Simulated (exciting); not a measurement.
# Ta (P6_3/mmc) in exciting: notebook

One crystal, Ta, is run at these levels: RPBE, PBE; tasks: single point.

Program: exciting sodium. These are calculated values, not measurements. Logs are shortened: lines on timing, memory, paths and dates and some standing lists are left out, and cuts for length are marked.

## Step 1: Starting point

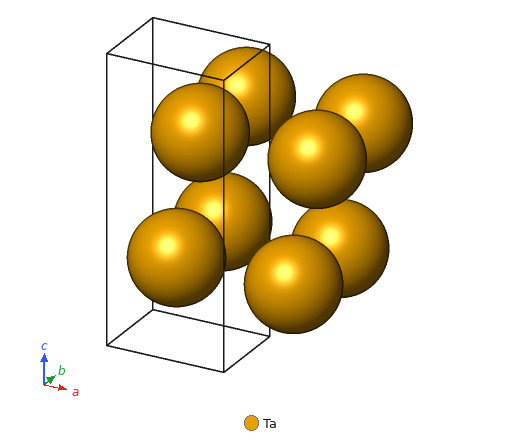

The structure, seen slightly off an axis (tantalum amber).

This isn't the form of Ta at room conditions, which is bcc.

## Step 2: Single point, RPBE

input.xml

```xml
<input>
  <title>Ta</title>
  <structure speciespath="./" tshift="false">
    <crystal scale="1">
      <basevect>5.480908876727 0.000000000000 0.000000000000</basevect>
      <basevect>-2.740454438364 4.746606323076 0.000000000000</basevect>
      <basevect>0.000000000000 0.000000000000 9.762842944775</basevect>
    </crystal>
    <species speciesfile="Ta.xml" rmt="2.3">
      <atom coord="0.333333333300 0.666666666700 0.250000000000"/>
      <atom coord="0.666666666700 0.333333333300 0.750000000000"/>
    </species>
  </structure>
  <groundstate do="fromscratch" ngridk="11 11 5" rgkmax="9" gmaxvr="14" lmaxapw="10" lmaxmat="10" lmaxvr="8" stype="Gaussian" swidth="0.00073499" nempty="18" ValenceRelativity="iora*" epsengy="1e-05" epspot="1e-05" maxscl="60" tforce="true" outputlevel="normal">
    <libxc exchange="XC_GGA_X_RPBE" correlation="XC_GGA_C_PBE"/>
  </groundstate>
</input>
```

Potentials or basis: all-electron LAPW+lo, shipped species files, valence relativity iora*.

Started as:

```
$ OMP_NUM_THREADS=1 exciting_smp
```

INFO.OUT:

```text
================================================================================
EXCITING SODIUM started
[... 10 lines left out ...]

 Lattice vectors (cartesian) :
      5.4809088767      0.0000000000      0.0000000000
     -2.7404544384      4.7466063231      0.0000000000
      0.0000000000      0.0000000000      9.7628429448

 Reciprocal lattice vectors (cartesian) :
      1.1463765314      0.6618607990     -0.0000000000
      0.0000000000      1.3237215980      0.0000000000
      0.0000000000     -0.0000000000      0.6435815205

 Unit cell volume                           :     253.9873565354
 Brillouin zone volume                      :       0.9766242573

 Species :    1 (Ta)
     parameters loaded from                 :    Ta.xml
     name                                   :    tantalum
     nuclear charge                         :     -73.00000000
     electronic charge                      :      73.00000000
     atomic mass                            :  329847.84330000
     muffin-tin radius                      :       2.30000000
     # of radial points in muffin-tin       :     450

     atomic positions (lattice) :
       1 :   0.33333333  0.66666667  0.25000000
       2 :   0.66666667  0.33333333  0.75000000

 Total number of atoms per unit cell        :       2

 Spin treatment                             :    spin-unpolarised

 Number of Bravais lattice symmetries       :      24
 Number of crystal symmetries               :      12

 k-point grid                               :      11   11    5
 Total number of k-points                   :      68
 k-point set is reduced with crystal symmetries

 R^MT_min * |G+k|_max (rgkmax)              :       9.00000000
 Species with R^MT_min                      :       1 (Ta)
 Maximum |G+k| for APW functions            :       3.91304348
 Maximum |G| for potential and density      :      14.00000000

 G-vector grid sizes                        :      25    25    45
 Total number of G-vectors                  :   11719

 Maximum angular momentum used for
     APW functions                          :      10
     computing H and O matrix elements      :      10
     potential and density                  :       8
     inner part of muffin-tin               :       2

 Total nuclear charge                       :    -146.00000000
 Total electronic charge                    :     146.00000000
 Total core charge                          :      92.00000000
 Total valence charge                       :      54.00000000

 Number of empty states                     :      18
 Total number of valence states             :      46

 Maximum Hamiltonian size                   :     324
 Maximum number of plane-waves              :     270
 Total number of local-orbitals             :      54

 Exchange-correlation type                  :     100
     libxc; exchange: Hammer, Hansen, and Norskov; correlation: Perdew, Burke & Ernzerhof (see libxc for references)

 Smearing scheme                            :    Gaussian
 Smearing width                             :       0.00073499

 Using multisecant Broyden potential mixing
[... 16 lines left out ...]
+ SCF iteration number :    1                                                  +
++++++++++++++++++++++++++++++++++++++++++++++++++++++++++++++++++++++++++++++++
 Total energy                               :    -31230.73600095
 _______________________________________________________________
 Fermi energy                               :         0.48158034
 Kinetic energy                             :     35100.40428073
 Coulomb energy                             :    -65695.38441754
 Exchange energy                            :      -626.91077106
 Correlation energy                         :        -8.84509309

 DOS at Fermi energy (states/Ha/cell)       :       121.96867211

 Electron charges :
     core                                   :        92.00000000
     core leakage                           :         0.00001853
     valence                                :        54.00000000
     interstitial                           :         5.84929247
     charge in muffin-tin spheres :
                  atom     1    Ta          :        70.07535376
                  atom     2    Ta          :        70.07535376
     total charge in muffin-tins            :       140.15070753
     total charge                           :       146.00000000

++++++++++++++++++++++++++++++++++++++++++++++++++++++++++++++++++++++++++++++++
+ SCF iteration number :    2                                                  +
++++++++++++++++++++++++++++++++++++++++++++++++++++++++++++++++++++++++++++++++
 Total energy                               :    -31246.00982968
 _______________________________________________________________
 Fermi energy                               :         0.47841810
 Kinetic energy                             :     35091.50004441
 Coulomb energy                             :    -65701.46629087
 Exchange energy                            :      -627.19670903
 Correlation energy                         :        -8.84687420

 DOS at Fermi energy (states/Ha/cell)       :       122.82252156

 Electron charges :
     core                                   :        92.00000000
     core leakage                           :         0.00001804
     valence                                :        54.00000000
     interstitial                           :         5.76260919
     charge in muffin-tin spheres :
                  atom     1    Ta          :        70.11869540
                  atom     2    Ta          :        70.11869540
     total charge in muffin-tins            :       140.23739081
     total charge                           :       146.00000000
[... 354 lines left out ...]
++++++++++++++++++++++++++++++++++++++++++++++++++++++++++++++++++++++++++++++++
+ SCF iteration number :   15                                                  +
++++++++++++++++++++++++++++++++++++++++++++++++++++++++++++++++++++++++++++++++
 Total energy                               :    -31253.13682828
 _______________________________________________________________
 Fermi energy                               :         0.47380342
 Kinetic energy                             :     35085.18680761
 Coulomb energy                             :    -65702.17278030
 Exchange energy                            :      -627.30352541
 Correlation energy                         :        -8.84733018

 DOS at Fermi energy (states/Ha/cell)       :       116.16242946

 Electron charges :
     core                                   :        92.00000000
     core leakage                           :         0.00001779
     valence                                :        54.00000000
     interstitial                           :         5.66367226
     charge in muffin-tin spheres :
                  atom     1    Ta          :        70.16816387
                  atom     2    Ta          :        70.16816387
     total charge in muffin-tins            :       140.33632774
     total charge                           :       146.00000000

 RMS change in effective potential (target) :  0.154653E-07  ( 0.100000E-04)
 Absolute change in total energy   (target) :  0.852746E-05  ( 0.100000E-04)
 Charge distance                   (target) :  0.178422E-08  ( 0.100000E-04)
 Abs. change in max-nonIBS-force   (target) :  0.144492E-08  ( 0.500000E-04)

++++++++++++++++++++++++++++++++++++++++++++++++++++++++++++++++++++++++++++++++
| Convergency criteria checked for the last 2 iterations                       +
| Convergence targets achieved. Performing final SCF iteration                 +
++++++++++++++++++++++++++++++++++++++++++++++++++++++++++++++++++++++++++++++++
 Total energy                               :    -31253.13682960
 _______________________________________________________________
 Fermi energy                               :         0.47380342
 Kinetic energy                             :     35085.18680707
 Coulomb energy                             :    -65702.17278107
 Exchange energy                            :      -627.30352543
 Correlation energy                         :        -8.84733018

 DOS at Fermi energy (states/Ha/cell)       :       116.16241336

 Electron charges :
     core                                   :        92.00000000
     core leakage                           :         0.00001779
     valence                                :        54.00000000
     interstitial                           :         5.66367227
     charge in muffin-tin spheres :
                  atom     1    Ta          :        70.16816386
                  atom     2    Ta          :        70.16816386
     total charge in muffin-tins            :       140.33632773
     total charge                           :       146.00000000

++++++++++++++++++++++++++++++++++++++++++++++++++++++++++++++++++++++++++++++++
+ Self-consistent loop stopped                                                 +
++++++++++++++++++++++++++++++++++++++++++++++++++++++++++++++++++++++++++++++++
 STATE.OUT is written

--------------------------------------------------------------------------------
- Writing atomic positions and forces                                          -
--------------------------------------------------------------------------------

 Atomic positions (lattice) :
 atom     1  Ta  :     0.33333333    0.66666667    0.25000000
 atom     2  Ta  :     0.66666667    0.33333333    0.75000000

 Total atomic forces including IBS (cartesian) :
 atom     1  Ta  :     0.00000000   -0.00000000   -0.00001369
 atom     2  Ta  :    -0.00000000    0.00000000    0.00001369

 Atomic force components including IBS (cartesian) :
 atom     1  Ta  :     0.00000000    0.00000000    0.00000926   HF force
                 :    -0.00000000   -0.00000000   -0.00000823   core correction
                 :    -0.00000000    0.00000000   -0.00001471   IBS correction
 atom     2  Ta  :    -0.00000000   -0.00000000   -0.00000926   HF force
                 :     0.00000000    0.00000000    0.00000823   core correction
                 :     0.00000000   -0.00000000    0.00001471   IBS correction

********************************************************************************
[... 7 lines left out ...]
| EXCITING SODIUM stopped                                                      =
================================================================================
```

It took 2.4 min on 1 thread of Arm Neoverse V1, shared host; peak memory 0.13 GiB.

What came out:

```
Free energy                                       : -850441.1785 eV
Band gap on the k mesh                            : none (metal or under the smearing width)
All electrons inside the program's atomic spheres : Ta 70.17 (radii Ta 2.3 bohr)
```

## Step 3: Single point, PBE

input.xml

```xml
<input>
  <title>Ta</title>
  <structure speciespath="./" tshift="false">
    <crystal scale="1">
      <basevect>5.480908876727 0.000000000000 0.000000000000</basevect>
      <basevect>-2.740454438364 4.746606323076 0.000000000000</basevect>
      <basevect>0.000000000000 0.000000000000 9.762842944775</basevect>
    </crystal>
    <species speciesfile="Ta.xml" rmt="2.3">
      <atom coord="0.333333333300 0.666666666700 0.250000000000"/>
      <atom coord="0.666666666700 0.333333333300 0.750000000000"/>
    </species>
  </structure>
  <groundstate do="fromscratch" ngridk="11 11 5" rgkmax="9" gmaxvr="14" lmaxapw="10" lmaxmat="10" lmaxvr="8" xctype="GGA_PBE" stype="Gaussian" swidth="0.00073499" nempty="18" ValenceRelativity="iora*" epsengy="1e-05" epspot="1e-05" maxscl="60" tforce="true" outputlevel="low"/>
</input>
```

Potentials or basis: all-electron LAPW+lo, shipped species files, valence relativity iora*.

Started as:

```
$ OMP_NUM_THREADS=1 exciting_smp
```

It took 2.3 min on 1 thread of Arm Neoverse V1, shared host; peak memory 0.13 GiB.

The run converged. Its results:

```
Free energy            : -850416.0425 eV
Band gap on the k mesh : none (metal or under the smearing width)
```

Levels at points of the mesh, in eV from the Fermi level:
```csv
k point,band 25,band 26,band 27,band 28,band 29,band 30
"(0.00, 0.00, 0.00)",-0.62,-0.17,0.55,0.55,1.11,1.11
```

Spin-orbit coupling is left out, which matters for the levels of Ta.
